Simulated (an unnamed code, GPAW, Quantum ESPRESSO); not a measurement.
# Bands by layer and vacuum level of monolayer Al2O3, part 3 of 9

Aim: the bands that angle-resolved photoemission would see on monolayer Al2O3, and the vacuum level.

unnamed code, Quantum ESPRESSO 7.5 and GPAW 26.7.0; DFT, LDA, plane-wave PAW, default files, scalar-relativistic (the session's first sound run).

So far, gap on the k-mesh (eV): step 2 (the crystal that the slab is cut from) 4.76.

## (4) Layer-resolved bands, DOS and potential

The main run: bands along the zone's path, the projected DOS and the planar potential.

input.yaml reads:

```yaml
crystal:
  lattice:
    - [2.8843249482, 0.0, 0.0]
    - [-1.4421624741, 2.4978986779, 0.0]
    - [0.0, 0.0, 19.1514369887]
  atoms:
    - { symbol: O, position: [0.3333333333, 0.6666666667, 0.6049695548] }
    - { symbol: Al, position: [0.0, 0.0, 0.571326808] }
    - { symbol: O, position: [0.6666666667, 0.3333333333, 0.5] }
    - { symbol: Al, position: [0.0, 0.0, 0.428673192] }
    - { symbol: O, position: [0.3333333333, 0.6666666667, 0.3950304452] }
kpoints:
  mp_grid: { grid: [12, 12, 1] }
scf:
  occupations: { method: fermi_dirac, width: 0.02 }
  n_extra_bands: 8
hamiltonian:
  xc: lda
  pseudopotentials: { kind: paw }
output:
  forces: true
  write_potential: true
  volumetric_format: []
  efg: { contact_densities: true }
  dos:
    projected: true
    de: 0.05
    e_range: [-30, 12]
    method: { smearing: { sigma: 0.12, scheme: gaussian } }
  eigenstates:
    kpoints:
      - [0.33333333, 0.33333333, 0.0]
      - [0.31666667, 0.31666667, 0.0]
      - [0.3, 0.3, 0.0]
      - [0.28333333, 0.28333333, 0.0]
      - [0.26666667, 0.26666667, 0.0]
      - [0.25, 0.25, 0.0]
      # [... 40 more points ...]
      - [0.36666667, 0.26666667, 0.0]
      - [0.35, 0.3, 0.0]
    e_range: [-8.0, 6.0]
    unfold:
      supercell_matrix: [[1, 0, 0], [0, 1, 0], [0, 0, 1]]
      layers:
        axis: 3
        edges: [0.186169, 0.429309, 0.465721, 0.534279, 0.570691, 0.813831]
```

The run is started by

```
> dft run input.yaml --threads 4 --pin off --max-ram 12288MiB --backend cpu --events-out ev --progress --plain --runs-dir out
```

Numbers of over 12 decimals in the logs are rounded to 6 here.

The program printed:

```text
[...]
Crystal: 5 atoms, lattice volume = 137.981 Å³
Basis set: ecut = 420 eV, 2717 PW (Γ)
Bands: 20, of which v1, the nominal top of the filled ones, is band 12 counted from 1 (11 counted from 0)
Symmetry: 12 space group operations
[...]
k-points: 19 of 144 (time reversal used)
[...]
SCF iter   1: F=—  HF=-2698.552324 eV  |F-HF|=—  |Δ(HF+E_count)|=         —  Δρ=9.31e-3  dr2=1.14e-1  ethr=1.77e-3  ⟨swp⟩=9.7  Hψ=2778  notcnv=0  defer=2
[...]
SCF iter   7: F=-2698.516831 eV  HF=-2698.516831 eV  |F-HF|=1.60e-8  |Δ(HF+E_count)|=   5.14e-6  Δρ=7.11e-6  dr2=2.95e-8  ethr=4.17e-10  ⟨swp⟩=21.3  Hψ=3889  notcnv=0
SCF 1 converged in 7 iterations: F = -2698.516831 eV  dr2 = 2.95e-8
[...]
SCF converged after 7 iterations
Free energy (F): -2698.516831 eV
[...]
Internal energy: -2698.516831 eV  (E = F + TS)
E sigma→0 (E₀):  -2698.516831 eV
Fermi energy:    -1.117199 eV
[...]
--- Forces (eV/Å), atoms counted from 1 ---
  atom   1  O      0.00000000     0.00000000     0.04277624
  atom   2  Al     0.00000000    -0.00000000     0.07785403
  atom   3  O      0.00000000    -0.00000000     0.00000000
  atom   4  Al     0.00000000    -0.00000000    -0.07785403
  atom   5  O      0.00000000     0.00000000    -0.04277624
  max |Σ_I F_I| component: 5.18e-16 eV/Å
[...]
atom   1  O  V_zz =    -4.852446   η = 0.0000   by run symmetry: allowed
            electrostatic potential = -613.296528 V   contact ρ = 2122.190001 e/Å³
  atom   2  Al V_zz =    +3.690103   η = 0.0000   by run symmetry: allowed
            electrostatic potential = -1219.704445 V   contact ρ = 9979.368615 e/Å³
  atom   3  O  V_zz =    -1.883864   η = 0.0000   by run symmetry: allowed
            electrostatic potential = -612.339375 V   contact ρ = 2124.366322 e/Å³
  atom   4  Al V_zz =    +3.690103   η = 0.0000   by run symmetry: allowed
            electrostatic potential = -1219.704445 V   contact ρ = 9979.368615 e/Å³
  atom   5  O  V_zz =    -4.852446   η = 0.0000   by run symmetry: allowed
            electrostatic potential = -613.296528 V   contact ρ = 2122.190001 e/Å³
--- Band table (eV; the first three rows and the last of 19) ---
  k-point 0: bands = [... 8 lower, -4.9979, -4.2678, -4.2678, -3.8652, 1.2927, 3.6709, 3.8961, 4.8793, ... 4 higher]
  k-point 1: bands = [... 8 lower, -5.0502, -4.5052, -4.2848, -3.7150, 1.7026, 3.8601, 4.1191, 5.0762, ... 4 higher]
  k-point 2: bands = [... 8 lower, -5.1901, -4.6509, -4.3468, -3.5884, 2.6052, 4.3513, 4.6322, 5.6336, ... 4 higher]
  k-point 18: bands = [... 8 lower, -6.4839, -4.8820, -4.7352, -3.5933, 5.8406, 6.1361, 7.3429, 8.5892, ... 4 higher]
```

Elapsed: 6.2 s, on 4 threads of Arm Neoverse V1, shared host; peak memory 0.39 GiB; 23 s of CPU time.

This step gave:

```
free energy                                                         : -2698.5168 eV
share of occupied states in no projected shell                      : 0.0088 of the occupied states in the window
upper vacuum level less the lowest empty level (Kohn–Sham affinity) : 3.666 eV
```

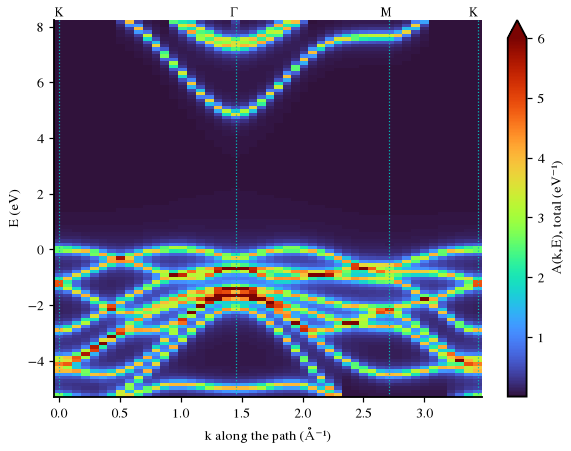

A(k,E), total over k along the path and E. Zero: valence-band maximum.

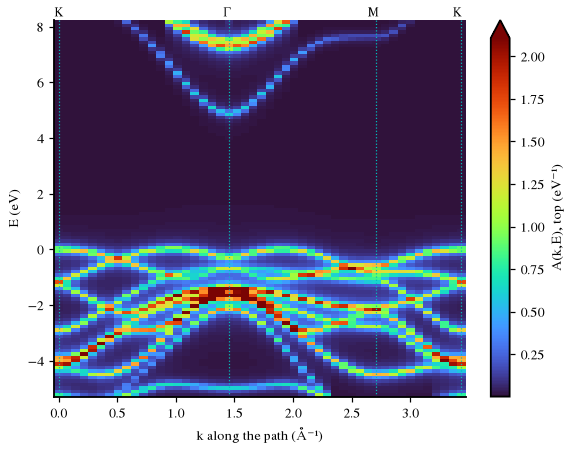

A(k,E), top over k along the path and E. Zero: valence-band maximum.

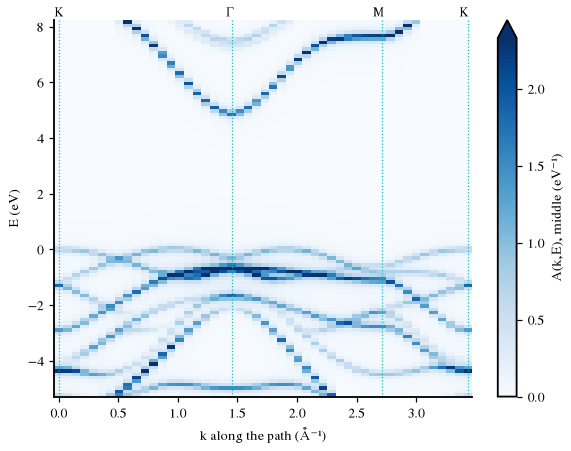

A(k,E), middle over k along the path and E. Zero: valence-band maximum.

Peaks of A(k,E) at the labelled points: for each region the eleven nearest the zero at most, each over 6 % of that point's highest, and the highest may be left out; weight and spread sum the levels within three half widths or 0.3 eV, so near peaks share levels. Peaks of the spectral function, the first 40 of 64 rows:

| point | weight on | E (eV) | A (1/eV) | weight near the peak | rms spread of levels (eV) |
| --- | --- | --- | --- | --- | --- |
| K | total | -4.33 | 4.855 | 2 | 0.09 |
| K | total | -4.15 | 5.088 | 3 | 0.166 |
| K | total | -3.93 | 4.616 | 2 | 0.114 |
| K | total | -2.89 | 4.029 | 1 | 0 |
| K | total | -1.29 | 4.959 | 2 | 0.073 |
| K | total | -1.15 | 4.944 | 2 | 0.073 |
| K | total | -0.01 | 4.013 | 1 | 0 |
| K | top | -4.15 | 2.084 | 0.998 | 0.136 |
| K | top | -3.93 | 2.05 | 0.915 | 0.114 |
| K | top | -2.89 | 1.286 | 0.319 | 0 |
| K | top | -1.15 | 1.826 | 0.61 | 0.069 |
| K | top | -0.01 | 1.412 | 0.352 | 0 |
| K | middle | -4.33 | 2.691 | 0.682 | 0.019 |
| K | middle | -2.89 | 1.33 | 0.333 | 0 |
| K | middle | -1.29 | 1.835 | 0.476 | 0.029 |
| K | middle | -0.01 | 0.885 | 0.22 | 0 |
| Γ | total | -4.99 | 3.977 | 1 | 0 |
| Γ | total | -2.11 | 4.402 | 1 | 0 |
| Γ | total | -1.69 | 8.725 | 4 | 0.143 |
| Γ | total | -1.41 | 8.705 | 4 | 0.143 |
| Γ | total | -0.69 | 8.157 | 2 | 0 |
| Γ | total | -0.27 | 4.305 | 1 | 0 |
| Γ | total | 4.87 | 3.935 | 1 | 0 |
| Γ | total | 7.27 | 4.409 | 2 | 0.113 |
| Γ | total | 7.49 | 4.407 | 2 | 0.113 |
| Γ | top | -4.99 | 0.618 | 0.155 | 0 |
| Γ | top | -2.11 | 1.682 | 0.385 | 0 |
| Γ | top | -1.69 | 3.017 | 1.622 | 0.14 |
| Γ | top | -1.41 | 4.007 | 1.622 | 0.14 |
| Γ | top | -0.69 | 1.213 | 0.28 | 0 |
| Γ | top | -0.27 | 1.337 | 0.321 | 0 |
| Γ | top | 4.87 | 0.657 | 0.166 | 0 |
| Γ | top | 7.27 | 1.852 | 0.779 | 0.112 |
| Γ | top | 7.47 | 1.57 | 0.779 | 0.112 |
| Γ | middle | -4.99 | 1.481 | 0.373 | 0 |
| Γ | middle | -2.11 | 0.376 | 0.071 | 0 |
| Γ | middle | -1.69 | 2.064 | 0.513 | 0.024 |
| Γ | middle | -0.69 | 5.281 | 1.333 | 0 |
| Γ | middle | -0.29 | 1.175 | 0.245 | 0 |
| Γ | middle | 4.87 | 1.899 | 0.484 | 0 |

The DOS has structure finer than the step of the table below, so its rows give means over 2 eV, whole bins alone (the curve runs from -20.5 to 11.6 eV). Peaks (eV: height): total -16.1: 6.97, -2.9: 5.09, -2.1: 5.49, -0.8: 5.07; O 2p -4.4: 3.15, -2.9: 4.29, -2.1: 4.96, -0.8: 4.84; Al 3p 8.5: 0.852, 9.2: 1.76, 9.9: 0.906, 10.9: 2.06; Al 3s -5.8: 0.517, 9.1: 1.11, 9.7: 1.11, 10.6: 0.793; O 2s -16.1: 6.10.

DOS against E, zero at the valence-band maximum; means over each step; values in states/eV/cell:

| E (eV) | total | O 2p | Al 3p | Al 3s | O 2s |
| --- | --- | --- | --- | --- | --- |
| -18 | 0.854 | 0.0142 | 0.202 | 0.109 | 0.526 |
| -16 | 2.15 | 0.0163 | 0.341 | 0.0507 | 1.73 |
| -14 | 0 | 0 | 0 | 0 | 0 |
| -12 | 0 | 0 | 0 | 0 | 0 |
| -10 | 0 | 0 | 0 | 0 | 0 |
| -8 | 0 | 0 | 0 | 0 | 0 |
| -6 | 1.39 | 0.993 | 0.147 | 0.189 | 0.0488 |
| -4 | 2.01 | 1.56 | 0.249 | 0.105 | 0.0789 |
| -2 | 3.48 | 3.11 | 0.242 | 0.0341 | 0.0443 |
| 0 | 2.13 | 2.05 | 0.0306 | 0.00560 | 0.0118 |
| 2 | 0 | 0 | 0 | 0 | 0 |
| 4 | 0.00607 | 5.1e-4 | 2.2e-4 | 0.00282 | 0.00193 |
| 6 | 0.214 | 0.0412 | 0.0330 | 0.0631 | 0.0550 |
| 8 | 1.42 | 0.215 | 0.530 | 0.256 | 0.170 |
| 10 | 3.05 | 0.209 | 0.933 | 0.553 | 0.174 |

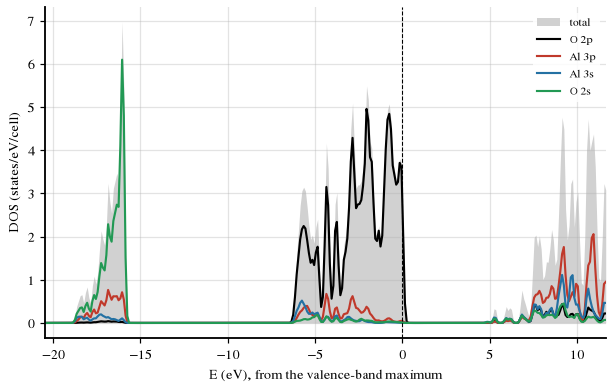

DOS against E.

Sums over each group's atoms; a table of it gives point samples, which can step over narrow peaks. Table of DOS of the group by E, zero at the valence-band maximum; 7 of 10 lines; values in states/eV:

| E (eV) | layer 1: O 2p | other layers: O 2p | layer 3: O 2p | layer 2: Al 3p | inner group: Al 3p | layer 2: Al 3s | inner group: Al 3s |
| --- | --- | --- | --- | --- | --- | --- | --- |
| -10 | 0 | 0 | 0 | 0 | 0 | 0 | 0 |
| -5 | 0.295 | 0.295 | 0.896 | 0.0828 | 0.0828 | 0.105 | 0.105 |
| 0 | 0.961 | 0.961 | 0.839 | 0.0202 | 0.0202 | 0.00116 | 0.00116 |
| 5 | 0.00158 | 0.00158 | 3.0e-4 | 9.0e-4 | 9.0e-4 | 0.00835 | 0.00835 |
| 10 | 0.0788 | 0.0788 | 0.0438 | 0.433 | 0.433 | 0.211 | 0.211 |

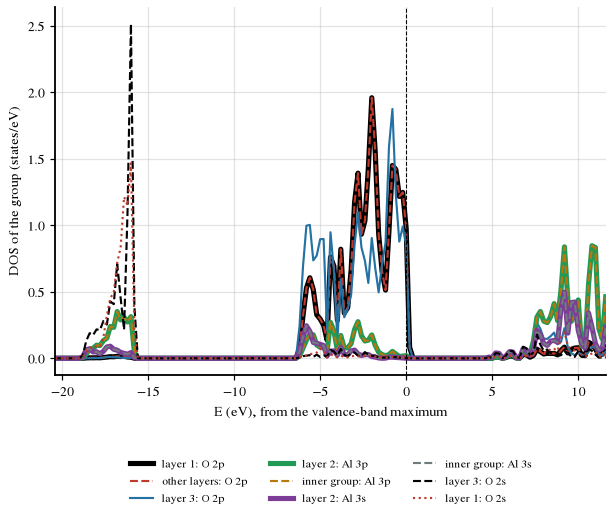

DOS of the group, plotted against E.

Simulated valence spectra by photon energy, shown to 13 eV, since a deeper line would dwarf them at some energies; the 100 % can be that line's tail at the edge; this run's widths, added to any smearing of the DOS itself: Gaussian 0.6 eV, Lorentzian 0.05 eV plus 0.05 an eV of depth. The intensity by binding energy, zero at the valence-band maximum; values in % of the maximum within 13 eV:

| binding energy (eV) | 21.2 eV | 150 eV | 900 eV | 1486.7 eV | 9251.7 eV |
| --- | --- | --- | --- | --- | --- |
| 0 | 56.7 | 56.7 | 52.6 | 48.8 | 13.9 |
| 2 | 93.4 | 96.7 | 98.7 | 97.8 | 43.6 |
| 4 | 41.1 | 45.2 | 63.0 | 72.5 | 58.5 |
| 6 | 28.4 | 31.4 | 53.2 | 67.3 | 74.0 |
| 8 | 0.891 | 1.34 | 3.53 | 4.78 | 5.20 |
| 10 | 0.321 | 0.973 | 3.99 | 5.69 | 6.41 |
| 12 | - | 1.50 | 7.59 | 11.0 | 12.6 |

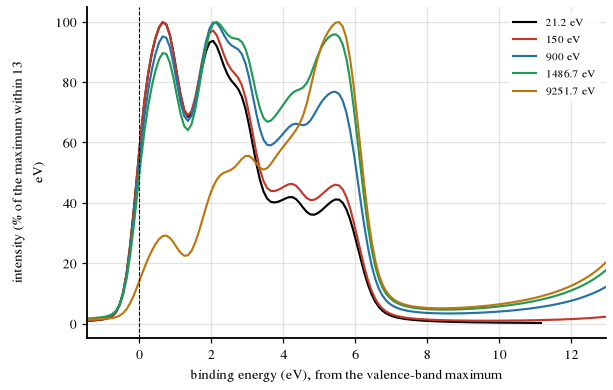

Intensity, plotted against binding energy.

Maxima picked by a test of local sharpness, so broad peaks and shoulders can be missing; peaks within 0.45 eV of a curve's cut are left out. Valence peaks, by row:

| photon energy (eV) | binding energy (eV) | height (% of the maximum within 13 eV) | main shell | its share (%) |
| --- | --- | --- | --- | --- |
| 21.2 | 5.479 | 41.21 | O 2p | 98.62 |
| 21.2 | 4.229 | 41.97 | O 2p | 99.19 |
| 21.2 | 2.029 | 93.85 | O 2p | 99.77 |
| 21.2 | 0.6788 | 100 | O 2p | 99.93 |
| 150 | 16.33 | 76.02 | O 2s | 96.32 |
| 150 | 5.479 | 46.06 | O 2p | 85.72 |
| 150 | 4.229 | 46.34 | O 2p | 88.39 |
| 150 | 2.029 | 97.21 | O 2p | 96.14 |
| 150 | 0.6788 | 100 | O 2p | 98.37 |
| 900 | 16.28 | 423.1 | O 2s | 97.77 |
| 900 | 5.429 | 76.87 | O 2p | 46.03 |
| 900 | 4.329 | 66.22 | O 2p | 54.06 |
| 900 | 2.079 | 100 | O 2p | 80.48 |
| 900 | 0.6788 | 95.35 | O 2p | 91.01 |
| 1487 | 16.28 | 616.1 | O 2s | 97.89 |
| 1487 | 5.429 | 95.9 | Al 3s | 33.14 |
| 1487 | 2.129 | 100 | O 2p | 70.98 |
| 1487 | 0.6788 | 89.86 | O 2p | 86.14 |
| 9252 | 16.28 | 705.5 | O 2s | 97.7 |
| 9252 | 5.529 | 100 | Al 3s | 62.17 |
| 9252 | 3.029 | 55.67 | O 2s | 44.08 |
| 9252 | 0.7288 | 29.24 | O 2p | 49.17 |

From the valence-band maximum. Planar mean, electrostatic potential against z:

| z (Å) | planar mean, electrostatic potential (eV) |
| --- | --- |
| 0 | 8.55 |
| 1 | 8.55 |
| 2 | 8.55 |
| 3 | 8.55 |
| 4 | 8.55 |
| 5 | 8.54 |
| 6 | 8.42 |
| 7 | 3.27 |
| 8 | -8.18 |
| 9 | -2.32 |
| 10 | -2.83 |
| 11 | -6.23 |
| 12 | -0.224 |
| 13 | 8.33 |
| 14 | 8.54 |
| 15 | 8.55 |
| 16 | 8.55 |
| 17 | 8.55 |
| 18 | 8.55 |
| 19 | 8.55 |

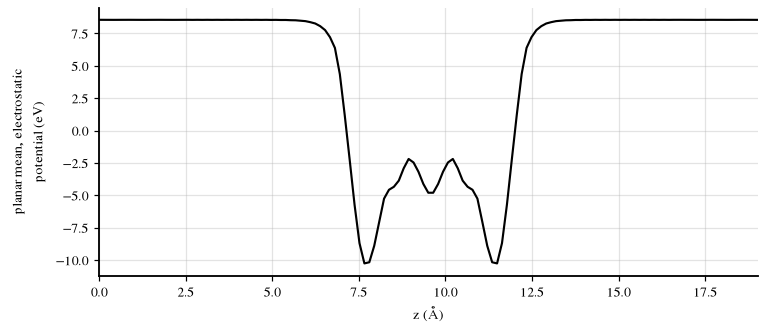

Planar mean, electrostatic potential against z.

The intensity has structure finer than the step of the table below, so its rows give means over 2 eV, whole bins alone (the curve runs from -20.5 to 1.45 eV). Peaks (eV: height): O K -2.1: 93.5, -0.7: 99.7; O K, E along x -2.1: 111; O K, E along y -2.1: 111; O K, E along z -5.1: 43.5, -0.5: 199; Al K-beta -16.7: 100.0, -2.8: 92.4.

Shapes are the site's partial DOS without matrix elements, which overweights lines from ligand s bands. Intensity against emission energy less the core level's binding energy, zero at the valence-band maximum; means over each step; 7 of 9 lines; values in % of the unpolarised maximum:

| emission energy less the core level's binding energy (eV) | O K | O K, E along x | O K, E along y | O K, E along z | Al K-beta | Al K-beta, E along x | Al K-beta, E along y |
| --- | --- | --- | --- | --- | --- | --- | --- |
| -18 | 0.412 | 0.212 | 0.212 | 0.813 | 54.1 | 67.9 | 67.9 |
| -16 | 0.473 | 0.241 | 0.241 | 0.936 | 70.1 | 79.1 | 79.1 |
| -14 | 0.209 | 0.200 | 0.200 | 0.227 | 10.5 | 11.2 | 11.2 |
| -12 | 0.280 | 0.301 | 0.301 | 0.239 | 3.55 | 3.88 | 3.88 |
| -10 | 0.507 | 0.562 | 0.562 | 0.396 | 2.59 | 2.71 | 2.71 |
| -8 | 1.51 | 1.73 | 1.73 | 1.06 | 4.39 | 4.28 | 4.28 |
| -6 | 25.1 | 27.9 | 27.9 | 19.5 | 39.3 | 39.2 | 39.2 |
| -4 | 44.2 | 53.7 | 53.7 | 25.3 | 72.3 | 62.6 | 62.6 |
| -2 | 81.0 | 92.2 | 92.2 | 58.4 | 62.3 | 56.2 | 56.2 |
| 0 | 52.7 | 26.0 | 26.0 | 106 | 11.8 | 8.63 | 8.63 |

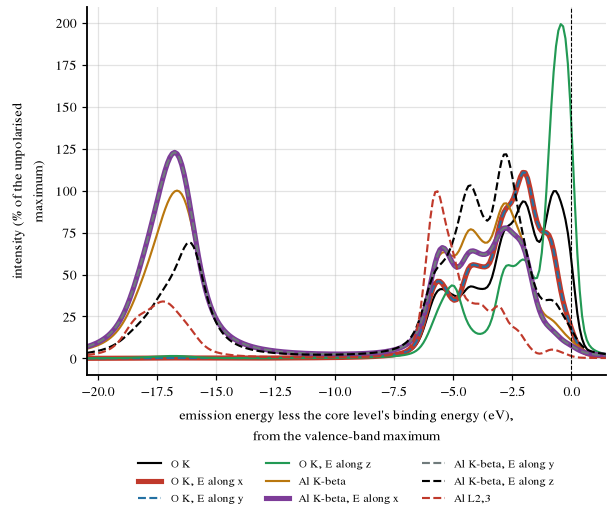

Intensity, plotted against emission energy less the core level's binding energy.

Recipe: projected DOS times atomic cross section and asymmetry factor (unpolarised light, 60° from the beam), occupied states only, Fermi edge at 300 K, a Lorentzian width of 0.05 eV growing by 0.05 eV per eV of binding energy, and a resolution of 0.6 eV. Each atom is damped by exp[−depth/(λ cos θ)], θ = 60° from the normal, λ from the universal curve. Curves are cut 10 eV under the photon energy, above any shell that the free atom's threshold puts out of reach, or at the lower edge of the window: 11.2 eV at 21.2 eV, 20.5 eV at 150 eV, 20.5 eV at 900 eV, 20.5 eV at 1486.7 eV and 20.5 eV at 9251.7 eV. Matrix elements of the solid and inelastic losses aren't modelled, nor non-dipole terms, which matter above 3 keV.

Share of each shell in the spectrum's area (%), by photon energy:

| shell | 21.2 eV | 150 eV | 900 eV | 1486.7 eV | 9251.7 eV |
| --- | --- | --- | --- | --- | --- |
| O 2s | 0.0 | 31.5 | 70.8 | 77.4 | 86.2 |
| O 2p | 99.5 | 65.5 | 22.8 | 15.3 | 2.8 |
| Al 3s | 0.3 | 1.2 | 4.5 | 5.8 | 10.5 |
| Al 3p | 0.2 | 1.8 | 1.9 | 1.5 | 0.5 |

Regions along c: top from 10.9 to 15.6 Å, middle from 8.9 to 10.2 Å. The top region's edge passes close to a layer, so the weights are only a guide.

States with weight above 0.08 nearest the zero at K of the zone, within the window kept, -5.5 to 8.5 eV (levels that the program groups as degenerate share a row):

| E (eV) | weight, total | weight, top | weight, middle |
| --- | --- | --- | --- |
| -5.29 | 1.00 | 0.29 | 0.20 |
| -4.33 | 1.00 | 0.08 | 0.67 |
| -4.15 | 1.00 | 0.46 | 0.01 |
| -3.93 | 1.00 | 0.46 | 0.02 |
| -2.90 | 1.00 | 0.32 | 0.33 |
| -1.29 | 1.00 | 0.20 | 0.46 |
| -1.15 | 1.00 | 0.41 | 0.02 |
| -0.01 | 1.00 | 0.35 | 0.22 |

States with weight above 0.08 nearest the zero at Γ of the zone, within the window kept, -5.5 to 8.5 eV (levels that the program groups as degenerate share a row):

| E (eV) | weight, total | weight, top | weight, middle |
| --- | --- | --- | --- |
| -4.98 | 1.00 | 0.15 | 0.37 |
| -2.11 | 1.00 | 0.39 | 0.07 |
| -1.70 | 2.00 | 0.67 | 0.51 |
| -1.41 | 2.00 | 0.95 | 0.00 |
| -0.68 | 2.00 | 0.28 | 1.33 |
| -0.28 | 1.00 | 0.32 | 0.24 |
| 4.88 | 1.00 | 0.17 | 0.48 |
| 7.26 | 1.00 | 0.43 | 0.08 |
| 7.48 | 1.00 | 0.35 | 0.21 |
| 8.47 | 1.00 | 0.16 | 0.02 |

States with weight above 0.08 nearest the zero at M of the zone, within the window kept, -5.5 to 8.5 eV (levels that the program groups as degenerate share a row):

| E (eV) | weight, total | weight, top | weight, middle |
| --- | --- | --- | --- |
| -4.49 | 1.00 | 0.36 | 0.22 |
| -2.77 | 1.00 | 0.26 | 0.37 |
| -2.25 | 1.00 | 0.23 | 0.35 |
| -2.12 | 1.00 | 0.47 | 0.00 |
| -1.10 | 1.00 | 0.22 | 0.53 |
| -0.85 | 1.00 | 0.34 | 0.18 |
| -0.59 | 1.00 | 0.38 | 0.12 |
| 7.64 | 1.00 | 0.05 | 0.66 |

The largest force component on a free atom is 0.078 eV/Å. The relaxation held a dispersion term that this run leaves out, so the two needn't agree; the term doesn't enter the levels.

(Part 3 of 9 ends here.)

[Logs are printed without paths, hosts, clocks, repeated set-up lines and the standing remarks that a program may print on its own settings, such as how far it seeks lower states.]

[Hosts, paths, dates, database ids (printed as entryN), source tags and the programs' standing remarks are cut or masked in the printed files.]

[Maps of the electrostatic potential energy from the unnamed code leave out the sawtooth potential of an applied field or a dipole correction, so their vacuum need not be flat; work functions include it.]
